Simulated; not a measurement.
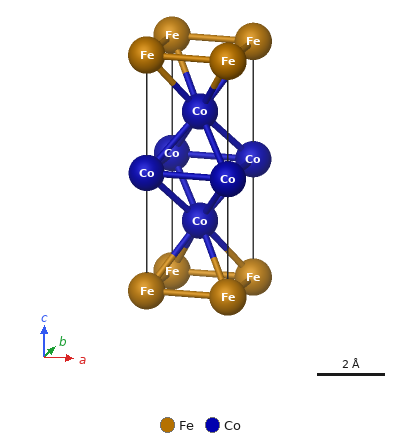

Fig. 1: The structure as given in the input (ball-and-stick view of the cell of the calculation, seen slightly off an axis). An atom can appear more than once, as a periodic image.

## Single-point calculation, with input and output: FeCo3 (part 1 of 2)

- system: FeCo3 (P4/mmm, 4 atoms in the cell)
- method: DFT PBEsol, scalar-relativistic, plane waves, PAW, PAW set soft_1, spin-polarised

The structure derives from a Materials Project entry. Figures and captions count atoms from 1; the log counts them from 0 in places.

**Log**
```
Warning: [file] the record states the generating functional pbe (its physics header spells it `PBE`), which answers neither for hamiltonian.xc's functional nor for the pbesol family's — results may be inconsistent (PPs are generated against a specific XC)
Warning: [file] the record states the generating functional pbe (its physics header spells it `PBE`), which answers neither for hamiltonian.xc's functional nor for the pbesol family's — results may be inconsistent (PPs are generated against a specific XC)
Engine: dft, aarch64-unknown-linux-gnu
Pseudopotentials: kind: paw
Pseudopotential: Fe, paw, valence charge 16, recommended cutoff 420 eV (normal), [file]
Pseudopotential: Co, paw, valence charge 17, recommended cutoff 420 eV (normal), [file]
Functional definition: PBEsol
  exchange = pbesol_x
  correlation = pbesol_c
Crystal: 4 atoms, lattice volume = 48.404 Å³
Basis set: ecut = 520 eV, 1303 PW (Γ), exchange–correlation on 40×40×120 points (8 copies of the dense FFT grid, shifted against one another)
Bands: 46, of which v1, the nominal top of the filled ones, is band 34 counted from 1 (33 counted from 0)
Symmetry: 16 space group operations
Space group: P4/mmm (ITA 123), of the structure as read, at distance tolerance 3.6e-5 Å
Magnetic group: BNS 123.339 (UNI 999), of the structure as read, at distance tolerance 3.6e-5 Å
k-points: 180 of 1536
Non-local potential: Fe, projectors of the file, l = 0: 3, l = 1: 2, l = 2: 3, l = 3: 1
Non-local potential: Co, projectors of the file, l = 0: 3, l = 1: 2, l = 2: 3, l = 3: 1
PAW form: soft (Blöchl's): semilocal exchange-correlation on the pseudo side does not see the compensation charge
PAW frozen core: Fe, regenerated for the run's functional, and the local potential with it (the file was generated under x = pbe(κ = 0.804, μ = 0.2195149727645171), c = pbe(β = 0.06672455060314922))
PAW frozen core: Co, regenerated for the run's functional, and the local potential with it (the file was generated under x = pbe(κ = 0.804, μ = 0.2195149727645171), c = pbe(β = 0.06672455060314922))
PAW one-centre angular grid: Fe, 590 points (default); XC on 64 Gauss nodes
PAW one-centre angular grid: Co, 590 points (default); XC on 64 Gauss nodes
Initial density: superposition of atomic densities (chi_scale 0.1, normalization cell)
Starting moments: Σ|m| = 8.16 μB on 4 of 4 sites
Initial wavefunctions: pseudopotential atomic-orbital guess
Functional: x = pbesol(κ = 0.804, μ = 0.12345679012345678), c = pbesol(β = 0.046)
SCF iter   1: F=—  HF=-19726.641546 eV  |F-HF|=—  |Δ(HF+E_count)|=         —  Δρ=8.90e-2 (↑1.71e-2 ↓8.90e-2)  dr2=3.52e0  dr2_m=6.97e-1  M=8.165 μB ∫|m|=8.410 μB  β_m=0.30  ethr=3.10e-3  ⟨swp⟩=5.5  Hψ=53583  notcnv=0  defer=246
Mixer restart at iter 1: flushing history
preconditioner: auto → Kerker (q_TF=auto, 2.880 Å⁻¹)  [metal: Δε(μ)=0.002 eV  Ē_g=8.226 eV  σ=0.150 eV  W_gap=0.01  n_scr=18 (ndim 8)  ℏωp=31.6 eV  f_vac=0.000  D(μ)=4.11/eV (n_scr^D=56)]
spin=Collinear: Kerker preconditioning applied to the charge; magnetization (m = ρ↑ − ρ↓) channel mixes plain (no charge-response kernel on spin).
SCF iter   2: F=—  HF=-19725.194394 eV  |F-HF|=—  |Δ(HF+E_count)|=    1.45e0  Δρ=4.35e-2 (↑3.27e-2 ↓4.35e-2)  dr2=4.74e-1  dr2_m=5.63e-1  M=8.241 μB ∫|m|=8.562 μB  β_m=0.38  ethr=3.10e-3  ⟨swp⟩=2.8  Hψ=28508  notcnv=0  defer=1571
SCF iter   3: F=—  HF=-19726.028312 eV  |F-HF|=—  |Δ(HF+E_count)|=   8.34e-1  Δρ=2.92e-2 (↑2.92e-2 ↓2.21e-2)  dr2=3.42e-1  dr2_m=2.23e-1  M=8.136 μB ∫|m|=8.536 μB  β_m=0.69  ethr=7.07e-4  ⟨swp⟩=2.0  Hψ=19887  notcnv=0  defer=1579
SCF iter   4: F=—  HF=-19727.228672 eV  |F-HF|=—  |Δ(HF+E_count)|=    1.20e0  Δρ=1.91e-2 (↑1.54e-2 ↓1.91e-2)  dr2=5.49e-1  dr2_m=6.84e-3  M=7.863 μB ∫|m|=8.406 μB  β_m=0.78  ethr=5.10e-4  ⟨swp⟩=2.5  Hψ=26078  notcnv=0  defer=1581
SCF iter   5: F=—  HF=-19727.264147 eV  |F-HF|=—  |Δ(HF+E_count)|=   3.55e-2  Δρ=1.22e-2 (↑1.22e-2 ↓8.26e-3)  dr2=1.30e-1  dr2_m=3.83e-3  M=7.830 μB ∫|m|=8.396 μB  β_m=0.62  ethr=5.10e-4  ⟨swp⟩=2.2  Hψ=25567  notcnv=0  defer=1587
SCF iter   6: F=—  HF=-19727.256949 eV  |F-HF|=—  |Δ(HF+E_count)|=   7.20e-3  Δρ=3.17e-3 (↑2.84e-3 ↓3.17e-3)  dr2=5.58e-3  dr2_m=3.00e-3  M=7.802 μB ∫|m|=8.374 μB  β_m=0.81  ethr=1.94e-4  ⟨swp⟩=2.1  Hψ=28157  notcnv=0  defer=1588
SCF iter   7: F=—  HF=-19727.263152 eV  |F-HF|=—  |Δ(HF+E_count)|=   6.20e-3  Δρ=4.61e-3 (↑2.05e-3 ↓4.61e-3)  dr2=1.56e-2  dr2_m=1.34e-3  M=7.795 μB ∫|m|=8.383 μB  β_m=0.81  ethr=8.32e-6  ⟨swp⟩=2.0  Hψ=30155  notcnv=0  defer=1589
SCF iter   8: F=—  HF=-19727.261729 eV  |F-HF|=—  |Δ(HF+E_count)|=   1.42e-3  Δρ=1.69e-3 (↑6.42e-4 ↓1.69e-3)  dr2=2.17e-3  dr2_m=2.68e-4  M=7.801 μB ∫|m|=8.389 μB  β_m=0.77  ethr=8.32e-6  ⟨swp⟩=2.0  Hψ=29444  notcnv=0  defer=1588
SCF iter   9: F=—  HF=-19727.261123 eV  |F-HF|=—  |Δ(HF+E_count)|=   6.05e-4  Δρ=1.06e-3 (↑6.06e-4 ↓1.06e-3)  dr2=8.24e-4  dr2_m=4.93e-5  M=7.799 μB ∫|m|=8.385 μB  β_m=0.88  ethr=3.24e-6  ⟨swp⟩=2.2  Hψ=21926  notcnv=0  defer=1588
SCF iter  10: F=—  HF=-19727.261486 eV  |F-HF|=—  |Δ(HF+E_count)|=   3.62e-4  Δρ=1.80e-4 (↑7.88e-5 ↓1.80e-4)  dr2=2.21e-5  dr2_m=2.39e-6  M=7.793 μB ∫|m|=8.382 μB  β_m=0.94  ethr=1.23e-6  ⟨swp⟩=2.0  Hψ=22341  notcnv=0  defer=1588
SCF iter  11: F=—  HF=-19727.261489 eV  |F-HF|=—  |Δ(HF+E_count)|=   3.37e-6  Δρ=9.63e-5 (↑5.70e-5 ↓9.63e-5)  dr2=1.48e-5  dr2_m=3.69e-7  M=7.794 μB ∫|m|=8.382 μB  β_m=0.94  ethr=3.30e-8  ⟨swp⟩=1.7  Hψ=20772  notcnv=0  defer=1588
SCF iter  12: F=—  HF=-19727.261490 eV  |F-HF|=—  |Δ(HF+E_count)|=   5.67e-7  Δρ=7.40e-5 (↑5.94e-5 ↓7.40e-5)  dr2=8.11e-6  dr2_m=4.31e-8  M=7.793 μB ∫|m|=8.382 μB  β_m=0.70  ethr=2.21e-8  ⟨swp⟩=2.6  Hψ=22077  notcnv=0  defer=1588
SCF iter  13: F=—  HF=-19734.653518 eV  |F-HF|=—  |Δ(HF+E_count)|=         —  Δρ=4.02e-1 (↑4.02e-1 ↓3.95e-1)  dr2=3.59e-2  dr2_m=7.04e1  M=-1.757 μB ∫|m|=6.772 μB  β_m=1.00  ethr=1.21e-8  ⟨swp⟩=2.0  Hψ=22754  notcnv=0  defer=1588
Mixer restart at iter 13: flushing history
SCF iter  14: F=—  HF=-19726.869519 eV  |F-HF|=—  |Δ(HF+E_count)|=    7.78e0  Δρ=4.29e-2 (↑1.61e-2 ↓4.29e-2)  dr2=2.37e-1  dr2_m=3.83e-1  M=-1.995 μB ∫|m|=7.282 μB  β_m=0.70  ethr=7.46e-5  ⟨swp⟩=3.5  Hψ=38775  notcnv=0  defer=1598
SCF iter  15: F=—  HF=-19726.855568 eV  |F-HF|=—  |Δ(HF+E_count)|=   1.40e-2  Δρ=2.95e-2 (↑2.95e-2 ↓7.01e-3)  dr2=2.23e-1  dr2_m=1.12e-1  M=-2.190 μB ∫|m|=7.331 μB  β_m=0.75  ethr=7.46e-5  ⟨swp⟩=2.7  Hψ=35299  notcnv=0  defer=1517
SCF iter  16: F=—  HF=-19726.864861 eV  |F-HF|=—  |Δ(HF+E_count)|=   9.29e-3  Δρ=2.26e-2 (↑4.74e-3 ↓2.26e-2)  dr2=2.02e-1  dr2_m=3.76e-2  M=-2.186 μB ∫|m|=7.441 μB  β_m=0.69  ethr=7.46e-5  ⟨swp⟩=2.9  Hψ=33159  notcnv=0  defer=1502
SCF iter  17: F=—  HF=-19726.796008 eV  |F-HF|=—  |Δ(HF+E_count)|=   6.89e-2  Δρ=4.62e-3 (↑4.62e-3 ↓4.18e-3)  dr2=3.16e-2  dr2_m=2.25e-3  M=-2.336 μB ∫|m|=7.500 μB  β_m=0.66  ethr=7.46e-5  ⟨swp⟩=2.1  Hψ=34168  notcnv=0  defer=1528
SCF iter  18: F=—  HF=-19726.795598 eV  |F-HF|=—  |Δ(HF+E_count)|=         —  Δρ=2.61e-3 (↑2.33e-3 ↓2.61e-3)  dr2=7.48e-3  dr2_m=1.40e-3  M=-2.339 μB ∫|m|=7.483 μB  ethr=4.71e-5  ⟨swp⟩=2.0  Hψ=21639  notcnv=0  defer=1528
Mixer restart at iter 18: flushing history
SCF iter  19: F=—  HF=-19727.261489 eV  |F-HF|=—  |Δ(HF+E_count)|=         —  Δρ=1.15e-4 (↑4.40e-5 ↓1.15e-4)  dr2=1.29e-5  dr2_m=7.39e-7  M=7.793 μB ∫|m|=8.383 μB  β_m=0.66  ethr=1.21e-8  ⟨swp⟩=3.5  Hψ=44814  notcnv=0  defer=880
SCF iter  20: F=—  HF=-19727.261490 eV  |F-HF|=—  |Δ(HF+E_count)|=   5.88e-7  Δρ=9.49e-5 (↑7.28e-5 ↓9.49e-5)  dr2=9.91e-6  dr2_m=8.14e-8  M=7.793 μB ∫|m|=8.382 μB  β_m=0.50  ethr=1.21e-8  ⟨swp⟩=2.0  Hψ=29654  notcnv=0  defer=878
SCF iter  21: F=—  HF=-19727.261488 eV  |F-HF|=—  |Δ(HF+E_count)|=   1.31e-6  Δρ=2.01e-5 (↑8.12e-6 ↓2.01e-5)  dr2=3.99e-7  dr2_m=1.98e-8  M=7.793 μB ∫|m|=8.382 μB  β_m=0.54  ethr=1.21e-8  ⟨swp⟩=2.0  Hψ=22210  notcnv=0  defer=878
SCF iter  22: F=—  HF=-19727.261488 eV  |F-HF|=—  |Δ(HF+E_count)|=   4.08e-8  Δρ=8.09e-6 (↑4.14e-6 ↓8.09e-6)  dr2=8.01e-8  dr2_m=3.92e-9  M=7.793 μB ∫|m|=8.382 μB  β_m=0.52  ethr=5.95e-10  ⟨swp⟩=2.1  Hψ=20520  notcnv=0  defer=878
SCF iter  23: F=—  HF=-19727.261488 eV  |F-HF|=—  |Δ(HF+E_count)|=   6.64e-9  Δρ=5.89e-6 (↑1.94e-6 ↓5.89e-6)  dr2=5.17e-8  dr2_m=2.48e-9  M=7.793 μB ∫|m|=8.382 μB  β_m=0.58  ethr=1.20e-10  ⟨swp⟩=1.8  Hψ=19750  notcnv=0  defer=878
SCF iter  24: F=—  HF=-19727.261488 eV  |F-HF|=—  |Δ(HF+E_count)|=   1.19e-8  Δρ=1.11e-5 (↑3.26e-6 ↓1.11e-5)  dr2=2.14e-7  dr2_m=6.93e-9  M=7.793 μB ∫|m|=8.382 μB  β_m=0.55  ethr=7.71e-11  ⟨swp⟩=1.0  Hψ=16565  notcnv=0  defer=878
SCF iter  25: F=-19727.261488 eV  HF=-19727.261488 eV  |F-HF|=5.53e-8  |Δ(HF+E_count)|=   5.23e-9  Δρ=5.02e-6 (↑1.79e-6 ↓5.02e-6)  dr2=5.62e-8  dr2_m=1.20e-9  M=7.793 μB ∫|m|=8.382 μB  ethr=7.71e-11  ⟨swp⟩=9.8  Hψ=101820  notcnv=0
SCF 1 converged in 25 iterations: F = -19727.261488 eV  dr2 = 5.62e-8
  greatest PAW one-centre occupation: 1.001 electrons in one spin orbital (limit 2), on the Co atom at site 3 (counted from 0), in its partial waves of l = 1
SCF converged after 25 iterations
Magnetization: 7.7933 μB (37.3967 up, 29.6033 down)
Absolute magnetization: 8.3874 μB (∫|ρ↑−ρ↓|, with the PAW one-centre terms)
Spin contamination: 0.1410 ħ² per cell (⟨S²⟩ above its minimum at these occupations)
Per-site moments (μB) at R_I (Å): [(2.7790727167159304, 1.05947972233125), (1.7680044005141575, 1.0258139881989585), (1.737575067344715, 1.0258139881989583), (1.7680044005141573, 1.0258139881989583)]
Free energy (F): -19727.261488 eV
Harris-Foulkes:  -19727.261488 eV  (|F-HF|=5.53e-8)
Internal energy: -19727.211526 eV  (E = F + TS)
E sigma→0 (E₀):  -19727.236507 eV
Entropy (-TS):   -0.049962 eV (-12.490 meV/atom)
Fermi energy:    16.518106 eV
--- Per-component energies (eV) ---
  E_band       = -1082.265768
  E_kinetic    = 1197.113172
  E_local      = -10809.960250  (includes V_loc(G=0)·N_el)
  E_nonlocal   = 1599.222551
  E_hartree    = 4702.381067
  E_xc         = -381.321077
  E_vxc        = -492.197899  (∫ρ·V_xc dr)
  E_paw        = -5965.760540  (= ΣΔE_a)
  E_vpaw       = -1981.196490  (= ΣTr[D̂ρ^β])
  E_aug_tail   = -0.001059  (compensation charges beyond the density's cutoff)
  E_ewald      = -10069.629851
  E_core_change = 0.744461  (= ΣΔE_core)
  E_smearing   = -0.049962  (= −TS)
  E_closure    = 0.000000  (closes the sum)
  Σ components = -19727.261488   (vs F -19727.261488, Δ=0.00e0)
--- Forces (eV/Å), atoms counted from 1 ---
  atom   1  Fe    -0.00000000     0.00000000     0.00000000
  atom   2  Co     0.00000000     0.00000000     0.37750440
  atom   3  Co     0.00000000     0.00000000     0.00000000
  atom   4  Co     0.00000000     0.00000000    -0.37750440
  max |Σ_I F_I| component: 1.97e-31 eV/Å
--- Stress (GPa, compression-positive) ---
      -20.725034       0.000000       0.000000
        0.000000     -20.725034       0.000000
        0.000000       0.000000     -20.411412
  P = ⅓ Tr σ = -20.6205 GPa (-206.205 kbar)
```

A run of the PBEsol single point behind this (4 atoms in its input) needed 46 s of wall time on 4 threads of Arm Neoverse V1, with a peak memory of 1.3 GiB. Command: `dft run input.yaml --threads 4 --pin off --max-ram 8192MiB --backend cpu --events-out ev --progress --plain --runs-dir out`. The host was shared, and the program was a development build.
